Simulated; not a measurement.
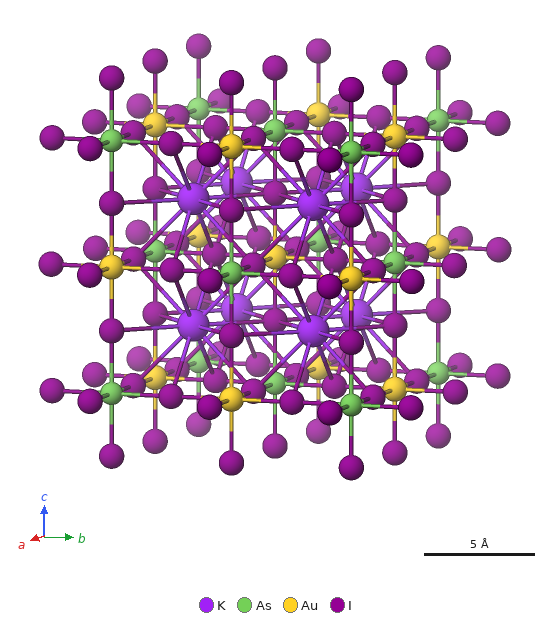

The structure (ball-and-stick view of the cell 4 times as large as that of the calculation, set on its symmetry axes, seen slightly off an axis; bonded neighbours outside the cell are drawn too).

## Single-point calculation, with input and output: K₂AuAsI₆ (charge +0.5)

System: K₂AuAsI₆ (Fm-3m, 10 atoms in the cell, total charge +0.5).
Method: DFT PBEsol, scalar-relativistic, plane waves, PAW, no spin polarisation.

The structure derives from a Materials Project entry. Figures and captions count atoms from 1; the log counts them from 0 in places.

## Input file
```yaml
crystal:
  lattice:
    - [0.0, 5.836838, 5.836838]
    - [5.836838, 0.0, 5.836838]
    - [5.836838, 5.836838, 0.0]
  atoms:
    - { symbol: K, position: [0.75, 0.75, 0.75] }
    - { symbol: K, position: [0.25, 0.25, 0.25] }
    - { symbol: As, position: [0.0, 0.0, 0.0] }
    - { symbol: Au, position: [0.5, 0.5, 0.5] }
    - { symbol: I, position: [0.752113, 0.247887, 0.247887] }
    - { symbol: I, position: [0.247887, 0.247887, 0.752113] }
    - { symbol: I, position: [0.247887, 0.752113, 0.752113] }
    - { symbol: I, position: [0.247887, 0.752113, 0.247887] }
    - { symbol: I, position: [0.752113, 0.247887, 0.752113] }
    - { symbol: I, position: [0.752113, 0.752113, 0.247887] }
total_charge: 0.5
basis:
  ecutwfc: 420
  fft_grid_basis: typed
kpoints:
  mp_grid: { grid: [4, 4, 4] }
hamiltonian:
  xc: pbesol
  pseudopotentials: { kind: paw }
scf:
  occupations: { method: gaussian, width: 0.05 }
output:
  forces: true
  stress: true
  eigenvalues: true
  bader: true
  write_density: true
  volumetric_format: npy
```

Launch command:
```bash
dft run input.yaml --threads 2 --pin off --max-ram 4096MiB --backend cpu --events-out ev --progress --plain --runs-dir out
```

## Log
```
Engine: dft, aarch64-unknown-linux-gnu
Pseudopotentials: kind: paw
Pseudopotential: K, paw, valence charge 9, recommended cutoff 420 eV (normal), K.paw
Pseudopotential: As, paw, valence charge 15, recommended cutoff 420 eV (normal), As.paw
Pseudopotential: Au, paw, valence charge 19, recommended cutoff 420 eV (normal), Au.paw
Pseudopotential: I, paw, valence charge 17, recommended cutoff 420 eV (normal), I.paw
Functional definition: PBEsol
  exchange = pbesol_x
  correlation = pbesol_c
Crystal: 10 atoms, lattice volume = 397.707 Å³
Basis set: ecut = 420 eV, 7799 PW (Γ), exchange–correlation on 120×120×120 points (8 copies of the dense FFT grid, shifted against one another)
Bands: 93, of which v1, the nominal top of the filled ones, is band 77 counted from 1 (76 counted from 0)
Symmetry: 48 space group operations
Space group: Fm-3m (ITA 225), of the structure as read, at distance tolerance 7.4e-5 Å
k-points: 8 of 64
Non-local potential: K, projectors of the file, l = 0: 3, l = 1: 2, l = 2: 2
Non-local potential: As, projectors of the file, l = 0: 2, l = 1: 2, l = 2: 3, l = 3: 1
Non-local potential: Au, projectors of the file, l = 0: 3, l = 1: 2, l = 2: 2, l = 3: 1
Non-local potential: I, projectors of the file, l = 0: 2, l = 1: 2, l = 2: 2, l = 3: 2
PAW form: soft (Blöchl's): semilocal exchange-correlation on the pseudo side does not see the compensation charge
PAW frozen core: K, regenerated for the run's functional, and the local potential with it (the file was generated under x = pbe(κ = 0.804, μ = 0.2195149727645171), c = pbe(β = 0.06672455060314922))
PAW frozen core: As, regenerated for the run's functional, and the local potential with it (the file was generated under x = pbe(κ = 0.804, μ = 0.2195149727645171), c = pbe(β = 0.06672455060314922))
PAW frozen core: Au, regenerated for the run's functional, and the local potential with it (the file was generated under x = pbe(κ = 0.804, μ = 0.2195149727645171), c = pbe(β = 0.06672455060314922))
PAW frozen core: I, regenerated for the run's functional, and the local potential with it (the file was generated under x = pbe(κ = 0.804, μ = 0.2195149727645171), c = pbe(β = 0.06672455060314922))
PAW one-centre angular grid: K, 110 points (default); XC on 64 Gauss nodes
PAW one-centre angular grid: As, 590 points (default); XC on 64 Gauss nodes
PAW one-centre angular grid: Au, 590 points (default); XC on 64 Gauss nodes
PAW one-centre angular grid: I, 590 points (default); XC on 64 Gauss nodes
Initial density: superposition of atomic densities (neutral atoms scaled as one to the charged cell's electrons: chi_scale 0, normalization atom), corrected by the library's trained network
Initial wavefunctions: pseudopotential atomic-orbital guess
Functional: x = pbesol(κ = 0.804, μ = 0.12345679012345678), c = pbesol(β = 0.046)
SCF iter   1: F=—  HF=-65454.404473 eV  |F-HF|=—  |Δ(HF+E_count)|=         —  Δρ=5.97e-3  dr2=1.37e-1  ethr=1.77e-3  ⟨swp⟩=7.4  Hψ=3065  notcnv=0  defer=43
preconditioner: auto → Resta (q_TF=auto, 2.328 Å⁻¹)  ε∞=3.1  [insulator: Δε(μ)=0.225 eV  Ē_g=10.852 eV  σ=0.050 eV  W_gap=1.00  n_scr=64 (ndim 8)  ℏωp=15.7 eV  f_vac=0.184  D(μ)=0.03/eV (n_scr^D=0)  ε∞_Penn≈3.1]
SCF iter   2: F=—  HF=-65454.356307 eV  |F-HF|=—  |Δ(HF+E_count)|=   4.82e-2  Δρ=2.58e-3  dr2=2.32e-2  ethr=8.91e-5  ⟨swp⟩=2.1  Hψ=1201  notcnv=0  defer=88
SCF iter   3: F=—  HF=-65454.346797 eV  |F-HF|=—  |Δ(HF+E_count)|=   9.51e-3  Δρ=5.49e-4  dr2=1.53e-3  ethr=1.51e-5  ⟨swp⟩=2.0  Hψ=1267  notcnv=0  defer=56
automatic band count: iteration 3 solves 89 bands in place of 93: the levels show a gap, and the empty bands left out lie too high to hold charge; the band table lists the bands solved (type scf.n_extra_bands for more)
SCF iter   4: F=—  HF=-65454.346706 eV  |F-HF|=—  |Δ(HF+E_count)|=   9.14e-5  Δρ=2.60e-4  dr2=7.28e-4  ethr=9.96e-7  ⟨swp⟩=2.0  Hψ=1253  notcnv=0  defer=56
SCF iter   5: F=—  HF=-65454.346578 eV  |F-HF|=—  |Δ(HF+E_count)|=   1.28e-4  Δρ=1.02e-4  dr2=8.58e-5  ethr=4.74e-7  ⟨swp⟩=2.0  Hψ=983  notcnv=0  defer=56
SCF iter   6: F=—  HF=-65454.346820 eV  |F-HF|=—  |Δ(HF+E_count)|=   2.42e-4  Δρ=2.58e-5  dr2=6.71e-6  ethr=5.59e-8  ⟨swp⟩=2.0  Hψ=866  notcnv=0  defer=56
SCF iter   7: F=—  HF=-65454.346821 eV  |F-HF|=—  |Δ(HF+E_count)|=   6.98e-7  Δρ=1.01e-5  dr2=7.01e-7  ethr=4.37e-9  ⟨swp⟩=3.0  Hψ=1031  notcnv=0  defer=56
SCF iter   8: F=—  HF=-65454.346821 eV  |F-HF|=—  |Δ(HF+E_count)|=   3.10e-7  Δρ=4.23e-6  dr2=1.07e-7  ethr=6.51e-11  ⟨swp⟩=14.8  Hψ=3673  notcnv=0
SCF iter   9: F=-65454.346821 eV  HF=-65454.346821 eV  |F-HF|=9.60e-9  |Δ(HF+E_count)|=   4.60e-8  Δρ=1.34e-6  dr2=1.14e-8  ethr=6.51e-11  ⟨swp⟩=4.5  Hψ=2312  notcnv=0
SCF 1 converged in 9 iterations: F = -65454.346821 eV  dr2 = 1.14e-8
  greatest PAW one-centre occupation: 1.001 electrons in one spin orbital (limit 2), on the Au atom at site 3 (counted from 0), in its partial waves of l = 0
SCF converged after 9 iterations
Free energy (F): -65454.346821 eV
Harris-Foulkes:  -65454.346821 eV  (|F-HF|=9.60e-9)
Internal energy: -65454.346775 eV  (E = F + TS)
E sigma→0 (E₀):  -65454.346798 eV
Entropy (-TS):   -0.000046 eV (-0.005 meV/atom)
Fermi energy:    4.556265 eV
--- Per-component energies (eV) ---
  E_band       = -3377.633340
  E_kinetic    = 2337.205872
  E_local      = -20630.122013  (includes V_loc(G=0)·N_el)
  E_nonlocal   = -1099.292110
  E_hartree    = 10070.220928
  E_xc         = -1325.990431
  E_vxc        = -1439.267728  (∫ρ·V_xc dr)
  E_paw        = -41297.463910  (= ΣΔE_a)
  E_vpaw       = -2686.594729  (= ΣTr[D̂ρ^β])
  E_aug_tail   = 0.001449  (compensation charges beyond the density's cutoff)
  E_ewald      = -13512.871090
  E_core_change = 3.964530  (= ΣΔE_core)
  E_smearing   = -0.000046  (= −TS)
  E_closure    = 0.000000  (closes the sum)
  E_deformation_potential = 5.411560  (in the stress; not in F)
  Σ components = -65454.346821   (vs F -65454.346821, Δ=0.00e0)
--- Forces (eV/Å), atoms counted from 1 ---
  atom   1  K      0.00000000     0.00000000    -0.00000000
  atom   2  K      0.00000000     0.00000000    -0.00000000
  atom   3  As     0.00000000    -0.00000000     0.00000000
  atom   4  Au     0.00000000    -0.00000000     0.00000000
  atom   5  I      0.19923461    -0.00000000    -0.00000000
  atom   6  I      0.00000000    -0.00000000     0.19923461
  atom   7  I     -0.19923461     0.00000000     0.00000000
  atom   8  I      0.00000000     0.19923461    -0.00000000
  atom   9  I     -0.00000000    -0.19923461     0.00000000
  atom  10  I     -0.00000000    -0.00000000    -0.19923461
  max |Σ_I F_I| component: 5.58e-17 eV/Å
--- Stress (GPa, compression-positive) ---
       -1.890545       0.000000      -0.000000
        0.000000      -1.890545       0.000000
       -0.000000      -0.000000      -1.890545
  P = ⅓ Tr σ = -1.8905 GPa (-18.905 kbar)
--- Band table (eV; the first three rows and the last of 8) ---
  k-point 0: bands = ["-100.0976", "-51.5037", "-51.5037", "-51.5037", "-39.6151", "-39.6144", "-39.6144", "-39.6144", "-39.6144", "-39.6144", "-39.5436", "-39.5436", "-39.5436", "-39.5430", "-39.5430", "-39.5430", "-39.5429", "-39.5429", "-39.5429", "-39.5423", "-39.5423", "-39.5423", "-39.3334", "-39.3332", "-39.3332", "-39.3332", "-39.3331", "-39.3331", "-39.3325", "-39.3325", "-39.3323", "-39.3323", "-39.3323", "-39.3319", "-31.5330", "-31.5330", "-31.5303", "-31.5303", "-31.5303", "-24.8601", "-24.8600", "-8.3886", "-8.3886", "-8.3886", "-8.3857", "-8.3857", "-8.3857", "-8.2359", "-7.1295", "-7.1295", "-7.1295", "-6.8880", "-6.8880", "-5.2759", "0.5626", "0.5626", "0.5626", "0.6620", "0.6620", "0.9166", "1.1013", "1.1013", "1.1013", "2.6513", "2.6513", "2.6513", "3.6124", "3.6124", "3.6124", "3.7029", "3.7029", "3.7029", "4.4315", "4.4315", "4.4315", "4.6790", "4.6790", "6.2117", "6.2117", "6.2117", "7.8217", "7.9304", "8.4097", "9.6257", "9.6257", "10.0291", "10.0291", "10.0291", "10.5808"]
  k-point 1: bands = ["-100.0976", "-51.5037", "-51.5037", "-51.5037", "-39.6150", "-39.6145", "-39.6145", "-39.6145", "-39.6143", "-39.6143", "-39.5436", "-39.5435", "-39.5435", "-39.5431", "-39.5430", "-39.5430", "-39.5428", "-39.5428", "-39.5428", "-39.5424", "-39.5424", "-39.5423", "-39.3333", "-39.3332", "-39.3332", "-39.3332", "-39.3331", "-39.3331", "-39.3325", "-39.3325", "-39.3324", "-39.3324", "-39.3323", "-39.3320", "-31.5330", "-31.5330", "-31.5303", "-31.5303", "-31.5303", "-24.8601", "-24.8600", "-8.4019", "-8.3916", "-8.3890", "-8.3890", "-8.3868", "-8.3868", "-8.1584", "-7.2676", "-7.1065", "-7.1065", "-6.9122", "-6.9122", "-5.1357", "-0.1186", "0.2123", "0.2123", "1.1342", "1.1383", "1.1383", "1.3252", "1.3252", "1.8023", "2.6132", "2.6538", "2.6538", "3.4695", "3.4695", "3.5835", "3.6796", "3.6796", "3.7151", "3.7977", "3.7977", "4.2915", "4.3383", "4.3383", "5.2896", "7.1243", "7.1243", "8.3754", "8.7348", "8.7795", "9.9118", "9.9118", "10.0907", "10.3774", "10.3774", "10.5913"]
  k-point 2: bands = ["-100.0976", "-51.5037", "-51.5037", "-51.5037", "-39.6148", "-39.6148", "-39.6145", "-39.6145", "-39.6143", "-39.6143", "-39.5434", "-39.5433", "-39.5433", "-39.5433", "-39.5432", "-39.5432", "-39.5427", "-39.5427", "-39.5426", "-39.5426", "-39.5426", "-39.5425", "-39.3333", "-39.3333", "-39.3332", "-39.3332", "-39.3331", "-39.3331", "-39.3325", "-39.3325", "-39.3324", "-39.3324", "-39.3322", "-39.3321", "-31.5330", "-31.5330", "-31.5303", "-31.5303", "-31.5303", "-24.8600", "-24.8600", "-8.4094", "-8.3954", "-8.3888", "-8.3888", "-8.3885", "-8.3885", "-8.0717", "-7.4127", "-7.0757", "-7.0757", "-6.9442", "-6.9442", "-5.0022", "-0.4458", "0.0870", "0.0870", "1.1770", "1.1879", "1.1879", "2.2084", "2.2537", "2.2537", "2.3490", "2.3490", "2.8363", "2.8363", "2.9194", "3.3198", "3.3198", "3.4252", "3.9601", "4.0029", "4.0029", "4.0102", "4.0725", "4.0725", "4.4472", "7.8329", "7.8329", "9.1749", "9.1801", "9.6264", "9.8683", "10.2491", "10.2491", "10.3388", "10.6298", "10.6298"]
  k-point 7: bands = ["-100.0976", "-51.5037", "-51.5037", "-51.5037", "-39.6148", "-39.6147", "-39.6144", "-39.6144", "-39.6144", "-39.6143", "-39.5434", "-39.5434", "-39.5431", "-39.5430", "-39.5430", "-39.5430", "-39.5429", "-39.5429", "-39.5429", "-39.5428", "-39.5425", "-39.5425", "-39.3333", "-39.3332", "-39.3332", "-39.3332", "-39.3331", "-39.3331", "-39.3325", "-39.3325", "-39.3323", "-39.3323", "-39.3322", "-39.3321", "-31.5330", "-31.5330", "-31.5303", "-31.5303", "-31.5303", "-24.8600", "-24.8600", "-8.4177", "-8.4010", "-8.3905", "-8.3905", "-8.3847", "-8.3847", "-8.0443", "-7.3192", "-7.1381", "-7.1381", "-6.9900", "-6.9226", "-4.9770", "-0.1470", "0.5730", "0.7713", "0.7713", "0.7766", "1.1829", "1.1829", "1.2299", "2.4158", "2.5575", "2.5575", "2.5674", "3.0957", "3.0983", "3.0983", "3.5913", "3.5913", "3.6590", "3.7186", "3.7987", "4.0452", "4.0452", "4.9732", "6.3892", "6.6271", "6.6271", "8.7412", "10.0072", "10.0072", "10.1720", "10.2159", "10.7418", "10.7754", "10.7754", "10.8203"]
--- Bader charges: 10 sites ---
  site symbol  charge [e]  shift [e]
     0      K      0.8934     0.0000
     1      K      0.8934     0.0000
     2     As      0.4430     0.0000
     3     Au      0.0555     0.0000
     4      I     -0.2976     0.0000
     5      I     -0.2976     0.0000
     6      I     -0.2976     0.0000
     7      I     -0.2976     0.0000
     8      I     -0.2976     0.0000
     9      I     -0.2976     0.0000
  estimated error of the sums over rays = 7.7e-4 e
```

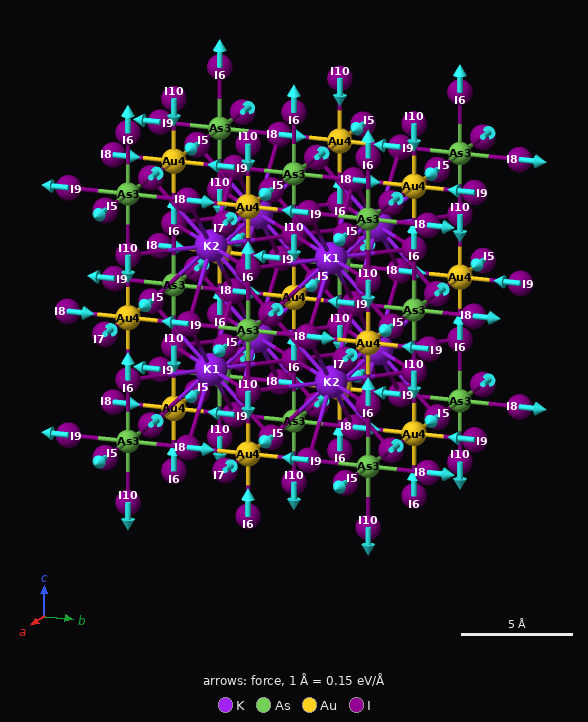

Forces on the atoms as teal arrows (ball-and-stick view of the cell 4 times as large as that of the calculation, set on its symmetry axes, seen slightly off an axis; bonded neighbours outside the cell are drawn too; atoms are numbered from 1 in the order of the input). The largest act on all 6 I atoms (0.20 eV/Å). The geometry is not a stationary point of this energy.

## Results in brief

```csv
quantity,value
outcome,converged
space group (tolerance 0.01 Å),Fm-3m (225)
electrons treated,153.500
free energy,−65454.3468 eV
Fermi energy,4.556 eV
gap on the k-point mesh,none (metallic)
pressure,−1.89 GPa
largest force (length of the vector),0.199 eV/Å
hardware,"2 threads of Arm Neoverse N1, 98 GiB of memory available, shared host"
wall time,51 s (CPU time 1.7 min)
peak memory,0.92 GiB
```

Spin–orbit coupling is left out, which matters for Au.
